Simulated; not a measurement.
**Molecular dynamics of VN₃H₅Cl**

VN₃H₅Cl, SMILES [NH]=[V]([NH2])([NH2])[Cl], computed with RKS r2SCAN-d3bj/6-31G*.

The geometry comes from this level: PBE0-D4/def2-TZVP. Figures and captions count atoms from 1; the log counts them from 0 in places.

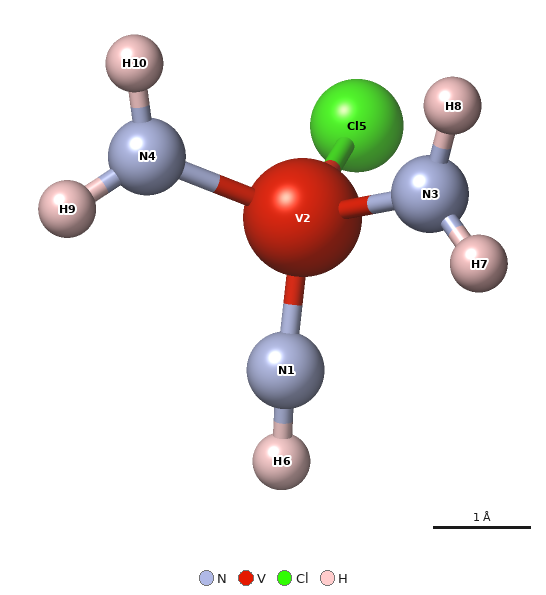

Fig. 1: The structure as given in the input (ball-and-stick view, seen at a tilt; atoms are numbered from 1 in the order of the input). Sticks mark near contacts. Bond lengths as drawn: Cl–V 2.19 Å, H–N 1.01 Å and N–V 1.60 to 1.82 Å.

## Input
```yaml
crystal:
  periodic: [false, false, false]
  atoms:
    - {symbol: N, position_ang: [-1.542084, 0.527223, -0.412805]}
    - {symbol: V, position_ang: [-0.006811, 0.067815, -0.412015]}
    - {symbol: N, position_ang: [0.001624, -1.645664, 0.209227]}
    - {symbol: N, position_ang: [0.862844, 1.233302, 0.686803]}
    - {symbol: Cl, position_ang: [0.885499, 0.132930, -2.413794]}
    - {symbol: H, position_ang: [-2.461743, 0.848001, -0.687399]}
    - {symbol: H, position_ang: [-0.802073, -2.182940, 0.491765]}
    - {symbol: H, position_ang: [0.863771, -2.135995, 0.408864]}
    - {symbol: H, position_ang: [0.450520, 2.004589, 1.186335]}
    - {symbol: H, position_ang: [1.831654, 1.099738, 0.945921]}
basis:
  gaussian: {orbitals: "6-31G*"}
hamiltonian: {xc: {name: r2SCAN}, dispersion: d3bj}
md: {timestep: 2 fs, n_steps: 20, ensemble: nvt_langevin, temperature: 1000, initial_velocities: maxwell_boltzmann, friction: 0.01, seed: 150}
```

Run on 4 threads of Arm Neoverse V2, 23 GiB of memory available, shared host.

Command:
```bash
dft run in.yaml --threads 4 --pin off --events-out ev --progress --plain --max-ram 10444MiB
```

## What the program printed
```
Warning: the engine holds no damping parameters fitted to this dispersion correction and functional, so the run takes those fitted to r2scan beside the three-body term, which d3bj leaves out (hamiltonian.dispersion, under Limitations)
Functional definition: r2SCAN
  name "r2SCAN"
  cite "Furness, Kaplan, Ning, Perdew & Sun, J. Phys. Chem. Lett. 11, 8208 (2020) doi:10.1021/acs.jpclett.0c02405"
  cite "Furness, Kaplan, Ning, Perdew & Sun, J. Phys. Chem. Lett. 11, 9248 (2020) doi:10.1021/acs.jpclett.0c03077"
  parent r2scan
  parameter k0 = 0.174
  parameter k1 = 0.065
  parameter a1 = 4.9479
  exchange = r2scan_x(k0 = k0, k1 = k1, a1 = a1)
  correlation = r2scan_c
1421 factors; their error is unknown
mean field evaluation 1: about -42734.4092 eV, gradient 1.1e2 eV
mean field evaluation 2: about -42301.4701 eV, gradient 4.7e2 eV
mean field evaluation 4: about -42736.0984 eV, gradient 1.2e2 eV
mean field evaluation 8: about -42758.8267 eV, gradient 1.9e0 eV
mean field evaluation 16: about -42758.7911 eV, gradient 8.9e-4 eV
mean field -42758.79111568 eV, -1571.3565905518 hartree, gradient 3.8e-5 eV, S^2 0.000000; 0 other end points of the search recorded, 0 dependent functions left out
the calculation of the forces begins
reference -42758.79114426 eV, -1571.3565916020 hartree; 33, 33 occupied and 77, 77 virtual orbitals, 1421 factors
md step     0: t =     0.00 fs  T =   900.0 K  F+E_penalty+E_count = -42758.86205852 eV  E_kin = 1.163340 eV  (32 SCF iters)
these checks for a lower state are left out or cut short: starts, cluster_reference, orbital_swaps, neighbouring_geometries, increment
1421 factors; their error is unknown
mean field -42758.32532219 eV, -1571.3394729567 hartree, gradient 9.1e-6 eV, S^2 0.000000; 0 other end points of the search recorded, 0 dependent functions left out
[... from here on the field's lines of each further geometry are left out, up to the last ...]
md step     1: t =     2.00 fs  T =   676.4 K  F+E_penalty+E_count = -42758.39599076 eV  E_kin = 0.874318 eV  (36 SCF iters, 3 dispersion substeps)
md step     2: t =     4.00 fs  T =   612.6 K  F+E_penalty+E_count = -42758.40989885 eV  E_kin = 0.791901 eV  (36 SCF iters, 3 dispersion substeps)
md step     3: t =     6.00 fs  T =   627.8 K  F+E_penalty+E_count = -42758.37854290 eV  E_kin = 0.811518 eV  (36 SCF iters, 3 dispersion substeps)
md step     4: t =     8.00 fs  T =   533.6 K  F+E_penalty+E_count = -42758.23098963 eV  E_kin = 0.689754 eV  (36 SCF iters, 3 dispersion substeps)
md step     5: t =    10.00 fs  T =   664.7 K  F+E_penalty+E_count = -42758.32823610 eV  E_kin = 0.859152 eV  (36 SCF iters, 3 dispersion substeps)
md step     6: t =    12.00 fs  T =   478.5 K  F+E_penalty+E_count = -42758.17547736 eV  E_kin = 0.618470 eV  (35 SCF iters, 3 dispersion substeps)
md step     7: t =    14.00 fs  T =   574.8 K  F+E_penalty+E_count = -42758.32633958 eV  E_kin = 0.742940 eV  (35 SCF iters, 3 dispersion substeps)
md step     8: t =    16.00 fs  T =   395.7 K  F+E_penalty+E_count = -42757.84302679 eV  E_kin = 0.511465 eV  (37 SCF iters, 3 dispersion substeps)
md step     9: t =    18.00 fs  T =   460.7 K  F+E_penalty+E_count = -42757.99154811 eV  E_kin = 0.595517 eV  (35 SCF iters, 3 dispersion substeps)
md step    10: t =    20.00 fs  T =   440.1 K  F+E_penalty+E_count = -42757.87728431 eV  E_kin = 0.568821 eV  (36 SCF iters, 3 dispersion substeps)
md step    11: t =    22.00 fs  T =   559.1 K  F+E_penalty+E_count = -42758.05694506 eV  E_kin = 0.722698 eV  (37 SCF iters, 3 dispersion substeps)
md step    12: t =    24.00 fs  T =   455.1 K  F+E_penalty+E_count = -42758.03016876 eV  E_kin = 0.588271 eV  (36 SCF iters, 3 dispersion substeps)
md step    13: t =    26.00 fs  T =   510.0 K  F+E_penalty+E_count = -42758.23382251 eV  E_kin = 0.659237 eV  (36 SCF iters, 3 dispersion substeps)
md step    14: t =    28.00 fs  T =   457.3 K  F+E_penalty+E_count = -42758.11285225 eV  E_kin = 0.591111 eV  (35 SCF iters, 3 dispersion substeps)
md step    15: t =    30.00 fs  T =   492.7 K  F+E_penalty+E_count = -42758.02942222 eV  E_kin = 0.636898 eV  (36 SCF iters, 3 dispersion substeps)
md step    16: t =    32.00 fs  T =   733.8 K  F+E_penalty+E_count = -42758.29620043 eV  E_kin = 0.948457 eV  (37 SCF iters, 3 dispersion substeps)
md step    17: t =    34.00 fs  T =   645.9 K  F+E_penalty+E_count = -42757.90993343 eV  E_kin = 0.834903 eV  (34 SCF iters, 3 dispersion substeps)
md step    18: t =    36.00 fs  T =   642.8 K  F+E_penalty+E_count = -42758.01966397 eV  E_kin = 0.830848 eV  (37 SCF iters, 3 dispersion substeps)
md step    19: t =    38.00 fs  T =   443.5 K  F+E_penalty+E_count = -42757.64593500 eV  E_kin = 0.573312 eV  (36 SCF iters, 3 dispersion substeps)
the calculation of the forces begins
reference -42757.83697963 eV, -1571.3215266986 hartree; 33, 33 occupied and 77, 77 virtual orbitals, 1421 factors
1421 factors; their error is unknown
mean field evaluation 192: about -42757.5256 eV, gradient 1.3e1 eV
mean field -42757.83695158 eV, -1571.3215256677 hartree, gradient 1.7e-5 eV, S^2 0.000000; 1 other end points of the search recorded, 0 dependent functions left out
the calculation of the forces begins
reference -42757.83697963 eV, -1571.3215266986 hartree; 33, 33 occupied and 77, 77 virtual orbitals, 1421 factors
md step    20: t =    40.00 fs  T =   649.1 K  F+E_penalty+E_count = -42757.90831006 eV  E_kin = 0.839090 eV  (35 SCF iters, 3 dispersion substeps)
```

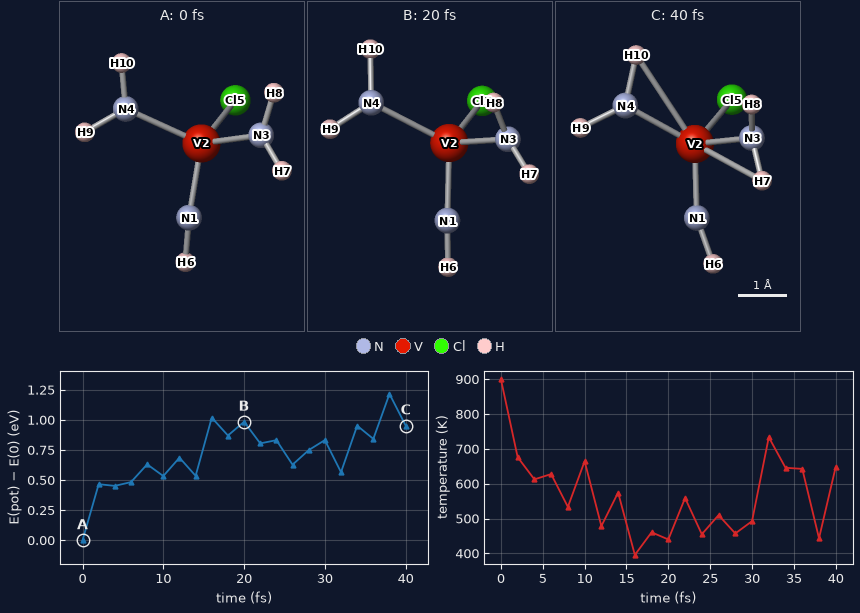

Fig. 2: Frames of the molecular dynamics (ball-and-stick, seen at a tilt) above the curves, on which the letters mark them. The trajectory kept here has 21 frames over 40 fs. The temperature starts at 900 K, ranges from 396 to 900 K and averages 548 K over the second half. The potential energy ends 0.954 eV above its first value. After an unweighted best fit of the last frame on the first, the root-mean-square displacement is 0.35 Å, and H6 has moved furthest (0.66 Å).

```
Total energy: -42757.90833811 eV, -1571.3241490743 hartree
Atom 0 at    -1.617581     0.410303    -0.630530 Å, force    -2.872280     1.113413     0.175435 eV/Å
Atom 1 at    -0.081788     0.180560    -0.367129 Å, force     2.206361    -1.583211    -2.839271 eV/Å
Atom 2 at    -0.218036    -1.489903     0.265976 Å, force     0.225002    -1.217316     1.143705 eV/Å
Atom 3 at     0.778198     1.147565     0.833300 Å, force     0.886575     1.445986     1.237563 eV/Å
Atom 4 at     1.019395     0.220460    -2.387015 Å, force    -0.306716    -0.027216     0.807189 eV/Å
Atom 5 at    -2.612466     0.213177    -0.821400 Å, force     0.535004     0.315407    -0.075552 eV/Å
Atom 6 at    -1.179190    -1.739922     0.458714 Å, force     0.016501    -0.493908    -0.006720 eV/Å
Atom 7 at     0.392828    -1.907914     0.985998 Å, force    -0.212462     0.216434    -0.549760 eV/Å
Atom 8 at     0.376135     2.011179     1.316690 Å, force     1.817524    -1.586501    -0.411449 eV/Å
Atom 9 at     1.806751     0.766579     0.882825 Å, force    -2.295509     1.816913     0.518861 eV/Å
Dipole moment:    -0.330526    -0.101516     1.090541 e Å
```

## Trajectory as extended XYZ (Å, eV, eV/Å), 10 of the 21 frames kept, from step=0 to step=20
```
10
Properties=species:S:1:pos:R:3:forces:R:3 step=0 time_fs=0.0 energy=-42758.86206 temperature=900.0
N    -1.5421    0.5272   -0.4128   -0.2513   0.0642   0.0668
V    -0.0068    0.0678   -0.4120    0.2646  -0.0882   0.0543
N     0.0016   -1.6457    0.2092    0.0220   0.1329  -0.0987
N     0.8628    1.2333    0.6868   -0.0441  -0.0874  -0.1352
Cl    0.8855    0.1329   -2.4138    0.1138   0.0056  -0.2392
H    -2.4617    0.8480   -0.6874   -0.2847   0.0980  -0.0778
H    -0.8021   -2.1829    0.4918   -0.2244  -0.1688   0.0921
H     0.8638   -2.1360    0.4089    0.2297  -0.1759   0.0760
H     0.4505    2.0046    1.1863   -0.1061   0.2262   0.1576
H     1.8317    1.0997    0.9459    0.2804  -0.0067   0.1041
10
Properties=species:S:1:pos:R:3:forces:R:3 step=2 time_fs=4.0 energy=-42758.40990 temperature=612.6
N    -1.5352    0.4948   -0.4251   -1.9884   0.8374  -0.3286
V    -0.0167    0.0744   -0.4350    1.9624  -0.6774   1.4121
N    -0.0562   -1.6391    0.2103    0.8486  -1.5570   0.7668
N     0.8874    1.2177    0.7069    2.8056   1.3827   2.1001
Cl    0.9054    0.1391   -2.3896    0.2341   0.0152  -0.6963
H    -2.4469    0.7903   -0.7784    0.0152  -0.0284   0.1131
H    -0.8408   -2.2449    0.5082    0.3831   0.7675  -0.3262
H     0.8244   -2.1256    0.5401   -1.0307   0.8254  -0.5919
H     0.5338    1.9983    1.3060   -0.3768  -0.8646  -0.9053
H     1.9558    1.2208    1.0689   -2.8532  -0.7008  -1.5437
10
Properties=species:S:1:pos:R:3:forces:R:3 step=4 time_fs=8.0 energy=-42758.23099 temperature=533.6
N    -1.5400    0.4714   -0.4479   -2.7259   1.2717  -0.6376
V    -0.0207    0.0808   -0.4528    2.3233  -0.5777   2.4794
N    -0.1064   -1.6309    0.2127    0.2430   0.3708  -0.4304
N     0.9375    1.2066    0.7498   -5.3395  -0.0181  -1.2540
Cl    0.9228    0.1417   -2.3742    0.3508   0.0186  -0.9758
H    -2.4798    0.7340   -0.7899    0.4820  -0.1770   0.2856
H    -0.8473   -2.2611    0.4583   -0.7621   0.0668  -0.0176
H     0.7193   -1.9880    0.6475    1.0205  -0.2797   0.2186
H     0.5889    1.9663    1.3259   -1.1611  -0.0272  -0.2334
H     1.8326    1.2772    0.9853    5.5690  -0.6482   0.5652
10
Properties=species:S:1:pos:R:3:forces:R:3 step=7 time_fs=14.0 energy=-42758.32634 temperature=574.8
N    -1.5773    0.4489   -0.5085   -1.2244   1.2192  -0.5556
V    -0.0143    0.0927   -0.4675    0.0773  -0.3484   3.0136
N    -0.1725   -1.6210    0.2173    0.4417   0.1006  -0.0616
N     0.9663    1.2046    0.7955   -1.7120   0.0537  -0.5868
Cl    0.9518    0.1387   -2.3572    0.5588   0.0097  -1.2249
H    -2.5693    0.6558   -0.7553    0.9295  -0.2736   0.2308
H    -0.9551   -2.2598    0.4209    0.4581   0.7155  -0.1218
H     0.6293   -1.8174    0.8137    0.0277  -0.4579  -0.0076
H     0.4608    1.9815    1.3284    1.5117  -1.4196  -0.8966
H     2.0058    1.1883    0.8299   -1.0683   0.4007   0.2103
10
Properties=species:S:1:pos:R:3:forces:R:3 step=9 time_fs=18.0 energy=-42757.99155 temperature=460.7
N    -1.6065    0.4256   -0.5520    2.3409   0.7287   0.1339
V    -0.0097    0.1054   -0.4640   -1.3822  -0.3345   2.7475
N    -0.2031   -1.6126    0.2121    2.4076   1.3968  -0.1900
N     0.9696    1.2135    0.8194    1.9051  -5.1842  -4.0536
Cl    0.9691    0.1477   -2.3465    0.5964   0.0078  -1.1656
H    -2.5559    0.6278   -0.7440   -1.3392   0.1599  -0.3154
H    -0.9796   -2.1772    0.4270   -1.3210  -0.5648   0.2436
H     0.5425   -1.7577    0.8963    0.0013  -0.4353  -0.1358
H     0.5067    1.9181    1.2418   -1.0147   3.3200   2.0819
H     2.0342    1.1357    0.7201   -2.1942   0.9056   0.6535
10
Properties=species:S:1:pos:R:3:forces:R:3 step=11 time_fs=22.0 energy=-42758.05694 temperature=559.1
N    -1.6301    0.4092   -0.5854    1.0943   1.0151  -0.0181
V    -0.0061    0.1169   -0.4545   -2.4522  -0.0250   2.0253
N    -0.2043   -1.5916    0.2086    0.7582  -0.5064   1.6884
N     0.9564    1.1923    0.8229   -0.4549   1.0871  -0.4307
Cl    0.9850    0.1597   -2.3341    0.6039  -0.0097  -1.0957
H    -2.6424    0.5825   -0.7404    0.8645  -0.2391   0.0339
H    -1.0969   -2.0648    0.4758    1.0003   0.7024  -0.4209
H     0.4843   -1.7194    1.0030   -0.7880  -0.2198  -1.1405
H     0.5364    2.0994    1.2796    1.5699  -2.3069  -1.1142
H     2.0295    1.1757    0.7016   -2.1958   0.5023   0.4725
10
Properties=species:S:1:pos:R:3:forces:R:3 step=13 time_fs=26.0 energy=-42758.23382 temperature=510.0
N    -1.6457    0.4105   -0.6063    2.4682   0.6168   0.3553
V    -0.0076    0.1291   -0.4384   -2.8922   0.0189   0.8310
N    -0.1939   -1.5739    0.2193   -0.1813   0.4487  -0.7411
N     0.9144    1.1777    0.8239    0.4746  -2.0501  -1.5682
Cl    0.9991    0.1721   -2.3316    0.4554  -0.0194  -0.7372
H    -2.6495    0.5016   -0.7448    0.0243  -0.0124  -0.1225
H    -1.1202   -1.8886    0.4520   -0.3523  -0.2199  -0.0814
H     0.3920   -1.7404    0.9958    1.1950  -0.5665   1.1020
H     0.7100    2.0406    1.1976   -1.4615   2.4548   1.2738
H     1.9306    1.2253    0.7756    0.2700  -0.6708  -0.3117
10
Properties=species:S:1:pos:R:3:forces:R:3 step=16 time_fs=32.0 energy=-42758.29620 temperature=733.8
N    -1.6316    0.4003   -0.6248    0.3479   0.9090   0.4053
V    -0.0288    0.1545   -0.4023   -1.4521  -0.9325  -1.5246
N    -0.1989   -1.5338    0.2377    0.0108  -0.2216   0.5329
N     0.8453    1.1494    0.8162   -0.0789   3.0586   1.1806
Cl    1.0101    0.1902   -2.3457    0.1317  -0.0123  -0.0123
H    -2.6529    0.3692   -0.7586    0.5691   0.1018  -0.0923
H    -1.1898   -1.6744    0.4349    0.5066  -0.5899   0.2199
H     0.4088   -1.7812    1.0236   -0.2249  -0.2533  -0.1845
H     0.6321    2.1294    1.1727   -0.0206  -1.7297  -0.4163
H     1.8621    1.0925    0.8279    0.2103  -0.3302  -0.1088
10
Properties=species:S:1:pos:R:3:forces:R:3 step=18 time_fs=36.0 energy=-42758.01966 temperature=642.8
N    -1.6222    0.3983   -0.6351   -0.2468   1.2229   0.5422
V    -0.0554    0.1694   -0.3802    0.4333  -1.4557  -2.6493
N    -0.2112   -1.5105    0.2507    0.0214  -0.2455   0.1351
N     0.8046    1.1509    0.8223    2.6011  -2.0055  -0.4951
Cl    1.0158    0.2060   -2.3661   -0.1135  -0.0146   0.4887
H    -2.6121    0.2855   -0.7746   -0.5342   0.0964  -0.2749
H    -1.1963   -1.6229    0.4390    0.0503  -0.8104   0.3443
H     0.3945   -1.8222    0.9973    0.0484  -0.3555   0.2187
H     0.4794    1.9932    1.1720    0.0596   2.1970   1.3474
H     1.8578    0.8673    0.8392   -2.3196   1.3708   0.3429
10
Properties=species:S:1:pos:R:3:forces:R:3 step=20 time_fs=40.0 energy=-42757.90831 temperature=649.1
N    -1.6176    0.4103   -0.6305   -2.8723   1.1134   0.1754
V    -0.0818    0.1806   -0.3671    2.2064  -1.5832  -2.8393
N    -0.2180   -1.4899    0.2660    0.2250  -1.2173   1.1437
N     0.7782    1.1476    0.8333    0.8866   1.4460   1.2376
Cl    1.0194    0.2205   -2.3870   -0.3067  -0.0272   0.8072
H    -2.6125    0.2132   -0.8214    0.5350   0.3154  -0.0756
H    -1.1792   -1.7399    0.4587    0.0165  -0.4939  -0.0067
H     0.3928   -1.9079    0.9860   -0.2125   0.2164  -0.5498
H     0.3761    2.0112    1.3167    1.8175  -1.5865  -0.4114
H     1.8068    0.7666    0.8828   -2.2955   1.8169   0.5189
```

## Summary

- outcome: finished
- mean temperature over the second half: 548 K
- trajectory: 20 steps, 40 fs
- ensemble: nvt_langevin
- temperature in the input: 1000 K
- time step: 2 fs
- potential energy (last step): −42757.9083 eV
- mean-field energy (last step): −42757.8370 eV
- dispersion energy (last step): −0.0714 eV
- SCF solution under orbital rotations (last step): stable
- largest force (length of the vector) (last step): 3.929 eV/Å
- dipole moment (last step): 5.50 D
- wall time: 56 s (CPU time 3.6 min)
- peak memory: 0.51 GiB

## Notes

The program warns: the dispersion correction has no parameters fitted for this combination and takes those fitted for r2SCAN with other terms. So short a trajectory is not equilibrated. The logged temperature at the start can lie below the typed one, since it is counted over all degrees of freedom. The mean temperature stays far from the 1000 K of the thermostat over the second half: the run isn't equilibrated.
